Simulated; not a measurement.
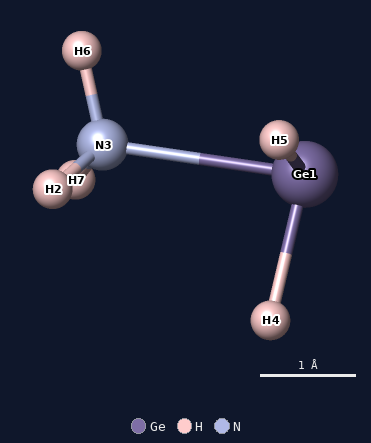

The starting structure (ball-and-stick view, seen at a tilt; atoms are numbered from 1 in the order of the input). Sticks mark near contacts.

## Nudged elastic band, with input and output: GeNH5

- system: GeNH5
- method: RKS PBE0-D4/def2-SVP

Figures and captions count atoms from 1; the log counts them from 0 in places.

The input:
```yaml
crystal:
  periodic: [false, false, false]
  atoms:
    - {symbol: Ge, position_ang: [0.216086, -0.905941, 1.118630]}
    - {symbol: H, position_ang: [-0.331225, 1.009461, -0.692670]}
    - {symbol: N, position_ang: [0.087713, 0.094888, -0.806708]}
    - {symbol: H, position_ang: [-1.293393, -0.433582, 1.353437]}
    - {symbol: H, position_ang: [0.788725, 0.474737, 1.686699]}
    - {symbol: H, position_ang: [1.010482, 0.206287, -1.209574]}
    - {symbol: H, position_ang: [-0.478386, -0.445749, -1.449713]}
basis:
  gaussian: {orbitals: def2-SVP}
hamiltonian: {xc: pbe0, dispersion: d4}
neb:
  images: 5
  climbing: true
  max_iterations: 40
  initial_path: idpp
  final_atoms:
    - {symbol: Ge, position_ang: [0.351085, -1.052913, 0.522198]}
    - {symbol: H, position_ang: [-1.615796, 1.070838, 1.378516]}
    - {symbol: N, position_ang: [0.732008, -0.386782, -1.123860]}
    - {symbol: H, position_ang: [-2.130126, 0.547724, 1.230579]}
    - {symbol: H, position_ang: [0.999366, 0.205775, 1.270975]}
    - {symbol: H, position_ang: [1.184403, 0.493043, -1.311930]}
    - {symbol: H, position_ang: [0.479061, -0.877585, -1.966378]}
```

Hardware: 2 threads of Arm Neoverse V1, 23 GiB of memory available, shared host.

Launched with:
```bash
dft run in.yaml --threads 2 --pin off --events-out ev --progress --plain --max-ram 4352MiB
```

The program's output:
```
Functional definition: PBE0
  name "PBE0"
  cite "Adamo & Barone, J. Chem. Phys. 110, 6158 (1999) doi:10.1063/1.478522"
  cite "Perdew, Burke & Ernzerhof, Phys. Rev. Lett. 77, 3865 (1996) doi:10.1103/PhysRevLett.77.3865"
  parent pbe
  parameter a = 0.25
  parameter kappa = 0.804
  parameter beta = 0.06672455060314922
  exchange = (1 - a)*pbe_x(kappa = kappa, mu = beta*pi^2/3) + a*exact_x
  correlation = pbe_c(beta = beta)
772 factors; integrals over basis functions are off by at most 4.1e-4 eV
mean field evaluation 1: about -58068.8105 eV, gradient 4.0e1 eV
mean field evaluation 2: about -58066.5591 eV, gradient 5.0e1 eV
mean field evaluation 4: about -58071.9129 eV, gradient 6.7e-1 eV
mean field evaluation 8: about -58071.9211 eV, gradient 1.4e-2 eV
mean field -58071.92115025 eV, -2134.1037397097 hartree, gradient 6.7e-5 eV, S^2 0.000000; 0 other end points of the search recorded, 0 dependent functions left out
the calculation of the forces begins
reference -58071.92117317 eV, -2134.1037405522 hartree; 22, 22 occupied and 49, 49 virtual orbitals, 772 factors
770 factors; integrals over basis functions are off by at most 5.8e-4 eV
mean field evaluation 16: about -58070.8414 eV, gradient 1.1e1 eV
mean field -58071.27496953 eV, -2134.0799930064 hartree, gradient 4.8e-5 eV, S^2 0.000000; 0 other end points of the search recorded, 0 dependent functions left out
[... from here on the field's lines of each further geometry are left out, up to the last ...]
WARN: NEB end point (image 0): max|allowed force component| = 2.852e-1 eV/Å (the criterion of neb.relax_end_points is 1.000e-2). That is over neb.f_tol: it is no minimum, so the barrier can be far off. Relax it first
WARN: NEB end point (image 6): max|allowed force component| = 4.170e-1 eV/Å (the criterion of neb.relax_end_points is 1.000e-2). That is over neb.f_tol: it is no minimum, so the barrier can be far off. Relax it first
NEB iter   1: max|band force component| = 3.788e0 eV/Å  barrier→ = 4.8821 eV  barrier← = 4.2365 eV  Δτ_max = 0.2000 Å  (177 SCF iters)
NEB iter   2: max|band force component| = 3.111e0 eV/Å  barrier→ = 3.4780 eV  barrier← = 2.8324 eV  Δτ_max = 0.2000 Å  (142 SCF iters)
NEB iter   3: max|band force component| = 7.309e0 eV/Å  barrier→ = 2.5972 eV  barrier← = 1.9516 eV  Δτ_max = 0.1011 Å  (139 SCF iters)
NEB iter   4: max|band force component| = 1.977e0 eV/Å  barrier→ = 2.0653 eV  barrier← = 1.4197 eV  Δτ_max = 0.2000 Å  (132 SCF iters)
NEB iter   5: max|band force component| = 1.051e0 eV/Å  barrier→ = 1.4805 eV  barrier← = 0.8349 eV  Δτ_max = 0.1999 Å  (128 SCF iters)
NEB iter   6: max|band force component| = 1.411e0 eV/Å  barrier→ = 1.4954 eV  barrier← = 0.8497 eV  Δτ_max = 0.1008 Å  (135 SCF iters)
NEB iter   7: max|band force component| = 6.187e-1 eV/Å  barrier→ = 1.4608 eV  barrier← = 0.8152 eV  CI = image 3  Δτ_max = 0.2000 Å  (126 SCF iters)
NEB iter   8: max|band force component| = 9.358e-1 eV/Å  barrier→ = 1.6761 eV  barrier← = 1.0305 eV  CI = image 3  Δτ_max = 0.0988 Å  (129 SCF iters)
NEB iter   9: max|band force component| = 5.401e-1 eV/Å  barrier→ = 1.6299 eV  barrier← = 0.9843 eV  CI = image 3  Δτ_max = 0.0981 Å  (122 SCF iters)
NEB iter  10: max|band force component| = 4.413e-1 eV/Å  barrier→ = 1.6009 eV  barrier← = 0.9553 eV  CI = image 3  Δτ_max = 0.0986 Å  (121 SCF iters)
NEB iter  11: max|band force component| = 1.842e-1 eV/Å  barrier→ = 1.5932 eV  barrier← = 0.9476 eV  CI = image 3  Δτ_max = 0.1518 Å  (122 SCF iters)
NEB iter  12: max|band force component| = 2.173e-1 eV/Å  barrier→ = 1.5914 eV  barrier← = 0.9458 eV  CI = image 3  Δτ_max = 0.0791 Å  (120 SCF iters)
NEB iter  13: max|band force component| = 1.076e-1 eV/Å  barrier→ = 1.5908 eV  barrier← = 0.9452 eV  CI = image 3  Δτ_max = 0.0618 Å  (120 SCF iters)
NEB iter  14: max|band force component| = 6.025e-2 eV/Å  barrier→ = 1.5902 eV  barrier← = 0.9446 eV  CI = image 3  Δτ_max = 0.0985 Å  (123 SCF iters)
the calculation of the forces begins
reference -58071.27549956 eV, -2134.0800124845 hartree; 22, 22 occupied and 49, 49 virtual orbitals, 765 factors
these checks for a lower state are left out or cut short: stability, starts, cluster_reference, orbital_swaps, neighbouring_geometries, increment
765 factors; integrals over basis functions are off by at most 6.5e-4 eV
mean field -58071.26933067 eV, -2134.0797857820 hartree, gradient 2.8e-6 eV, S^2 0.000000; 0 other end points of the search recorded, 0 dependent functions left out
the calculation of the forces begins
reference -58071.26935519 eV, -2134.0797866832 hartree; 22, 22 occupied and 49, 49 virtual orbitals, 765 factors
NEB iter  15: max|band force component| = 4.421e-2 eV/Å  barrier→ = 1.5901 eV  barrier← = 0.9445 eV  CI = image 3  Δτ_max = 0.0000 Å  (997 SCF iters)
```

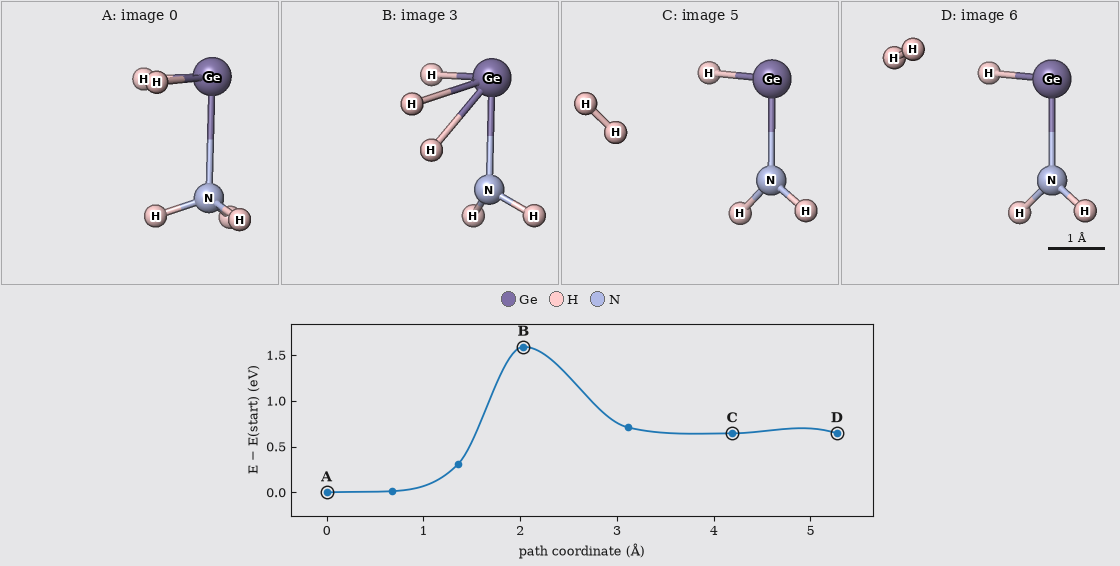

Images of the last band (counted from 0; ball-and-stick, seen at a tilt) above the energy along the path; the line is a cubic interpolation that uses the forces. The highest image is number 3, 1.590 eV above the start and 0.945 eV above the end (the climbing image); the end lies 0.646 eV above the start. The path is 5.27 Å long. The band converged in 15 iterations. The end points carry forces over 0.1 eV/Å, so they aren't fully relaxed minima and the barriers are approximate.

```
Total energy: -58070.40573792 eV, -2134.0480493337 hartree
Atom 0 at    -0.018134    -0.672872     1.133447 Å, force    -0.005176     0.016457    -0.015457 eV/Å
Atom 1 at    -0.851654     0.505366    -0.057135 Å, force     0.008683    -0.009824     0.005116 eV/Å
Atom 2 at     0.199081    -0.247650    -0.810197 Å, force     0.001984    -0.008941     0.001901 eV/Å
Atom 3 at    -1.300190     0.643526     0.765034 Å, force    -0.002914    -0.002503     0.002835 eV/Å
Atom 4 at     0.946633     0.532018     1.530610 Å, force     0.001441    -0.000776     0.001828 eV/Å
Atom 5 at     1.040123     0.240727    -1.103777 Å, force    -0.003921    -0.003120     0.002073 eV/Å
Atom 6 at    -0.015859    -1.001014    -1.457880 Å, force    -0.000097     0.008706     0.001703 eV/Å
Dipole moment:     0.161364    -0.034005    -0.341214 e Å
```

The last band as extended XYZ (Å, eV, eV/Å):
```
7
Properties=species:S:1:pos:R:3:forces:R:3 image=0 energy=-58071.99586
Ge    0.2161   -0.9059    1.1186    0.0151  -0.0505   0.0434
H    -0.3312    1.0095   -0.6927   -0.1102   0.2568  -0.0125
N     0.0877    0.0949   -0.8067    0.0147  -0.1379   0.2852
H    -1.2934   -0.4336    1.3534   -0.0226   0.0004   0.0040
H     0.7887    0.4747    1.6867    0.0129   0.0159   0.0093
H     1.0105    0.2063   -1.2096    0.2350   0.0410  -0.1343
H    -0.4784   -0.4457   -1.4497   -0.1449  -0.1258  -0.1951
7
Properties=species:S:1:pos:R:3:forces:R:3 image=1 energy=-58071.98225
Ge    0.0583   -0.8763    1.1800    0.0054   0.0014   0.0014
H    -0.5774    0.8044   -0.8213    0.0168   0.0291  -0.0390
N     0.0703    0.0187   -0.8159   -0.0152   0.0119  -0.0031
H    -1.2901   -0.0468    1.4238   -0.0060  -0.0311   0.0307
H     0.9578    0.3698    1.6269   -0.0059   0.0098   0.0045
H     0.9968    0.3698   -1.0541    0.0099  -0.0204  -0.0018
H    -0.2157   -0.6394   -1.5394   -0.0049  -0.0007   0.0074
7
Properties=species:S:1:pos:R:3:forces:R:3 image=2 energy=-58071.68915
Ge   -0.0526   -0.7499    1.2424   -0.1625   0.0655   0.3215
H    -0.6573    0.4740   -0.5092    0.3670  -0.0028  -0.9279
N     0.1337   -0.1218   -0.8077   -0.0874   0.0652   0.0388
H    -1.2598    0.3636    1.0928    0.0799  -0.2957   0.4474
H     0.9795    0.4203    1.5809    0.0280   0.0049   0.0478
H     0.9559    0.4153   -1.0711   -0.0875   0.0503   0.0408
H    -0.0994   -0.8015   -1.5279   -0.1376   0.1126   0.0316
7
Properties=species:S:1:pos:R:3:forces:R:3 image=3 energy=-58070.40572
Ge   -0.0181   -0.6729    1.1334   -0.0052   0.0165  -0.0155
H    -0.8517    0.5054   -0.0571    0.0087  -0.0098   0.0051
N     0.1991   -0.2477   -0.8102    0.0020  -0.0089   0.0019
H    -1.3002    0.6435    0.7650   -0.0029  -0.0025   0.0028
H     0.9466    0.5320    1.5306    0.0014  -0.0008   0.0018
H     1.0401    0.2407   -1.1038   -0.0039  -0.0031   0.0021
H    -0.0159   -1.0010   -1.4579   -0.0001   0.0087   0.0017
7
Properties=species:S:1:pos:R:3:forces:R:3 image=4 energy=-58071.28508
Ge    0.2763   -0.8365    1.0395    0.0540  -0.0517  -0.0017
H    -1.3344    0.8543    0.1238   -0.1060   0.0852   0.0410
N     0.5436   -0.5809   -0.7429    0.0772  -0.0791  -0.0323
H    -1.7185    1.0752    0.7447   -0.1176   0.1010   0.0196
H     1.0423    0.5116    1.4395    0.0400  -0.0307  -0.0134
H     1.0426    0.1896   -1.1740   -0.0156   0.0092  -0.0008
H     0.1482   -1.2132   -1.4304    0.0679  -0.0339  -0.0124
7
Properties=species:S:1:pos:R:3:forces:R:3 image=5 energy=-58071.35092
Ge    0.5960   -1.0219    1.0076   -0.0022   0.0190   0.0036
H    -1.8107    1.1972    0.2866    0.0021   0.0052   0.0105
N     0.6733   -0.7452   -0.7853    0.0087  -0.0322   0.0135
H    -2.1576    1.5710    0.8526    0.0155  -0.0205  -0.0222
H     1.2820    0.3877    1.3357    0.0030  -0.0011  -0.0029
H     1.0759    0.0578   -1.2575   -0.0193   0.0012   0.0120
H     0.3412   -1.4465   -1.4396   -0.0078   0.0284  -0.0146
7
Properties=species:S:1:pos:R:3:forces:R:3 image=6 energy=-58071.35024
Ge    0.2471   -0.7658    0.9258   -0.0020  -0.0145  -0.0329
H    -1.5242    1.6711    0.7362    0.3806   0.3408  -0.0395
N     0.7047   -0.8750   -0.8284   -0.0914   0.0412   0.4170
H    -2.0830    1.1765    0.7927   -0.3822  -0.3392   0.0421
H     1.0010    0.6340    1.1191    0.0044   0.0070   0.0021
H     1.2382   -0.1915   -1.3406    0.1797   0.2167  -0.1924
H     0.4162   -1.6492   -1.4047   -0.0891  -0.2520  -0.1963
```

Results in brief:

| quantity | value |
| --- | --- |
| outcome | converged |
| highest image above the start | 1.590 eV |
| highest image above the end | 0.945 eV |
| dipole moment (one image of the band) | 1.82 D |
| wall time | 1.9 min (CPU time 3.7 min) |
| peak memory | 0.37 GiB |
